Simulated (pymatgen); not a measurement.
# AlCo seen with X-rays and with neutrons

AlCo, cubic, space group Pm3̄m (No. 221), a = 2.819 Å (computed by DFT). Both patterns were computed from this one structure by kinematic theory, for Mo Kα radiation (0.7107 Å) and neutrons of 1.622 Å (nuclear scattering alone). The axis d doesn’t depend on the wavelength, so lines of the same planes stand at the same place.

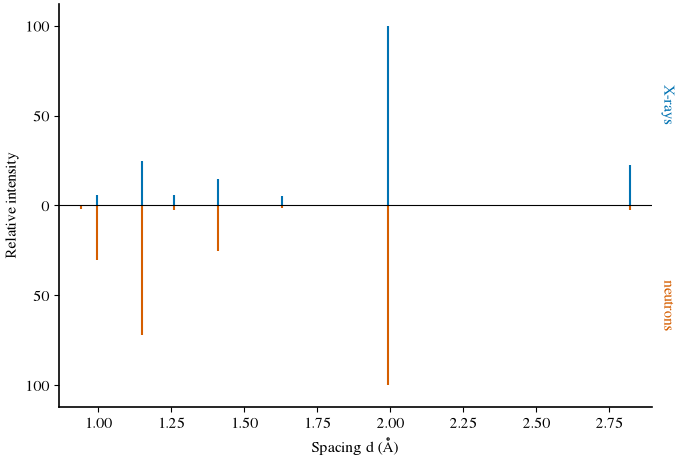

(110), at d = 1.994 Å, is the strongest line with both in the range shown. (211) goes from 25 % with X-rays to 72 % with neutrons. X-rays scatter from electrons, so Co with 27 of them outweighs Al with 13, and the atoms' scattering falls off towards small d. Neutrons scatter from nuclei, without such a fall-off, and with scattering lengths that have nothing to do with the number of electrons: 2.5 fm for Co and 3.4 fm for Al. The X-ray pattern was computed with B factors of 1.0 to 1.3 Å², the neutron pattern with a B factor of 0.7 Å². Both patterns are scaled to their strongest line in the range shown; lines under about 2 % are missing.

Measured cost of the runs behind these results (pymatgen, AlCo), all on 1 thread of Arm Neoverse N1, shared host:

| run | wall time |
| --- | --- |
| X-ray powder pattern | 3 s |
| neutron powder pattern | 3.3 s |
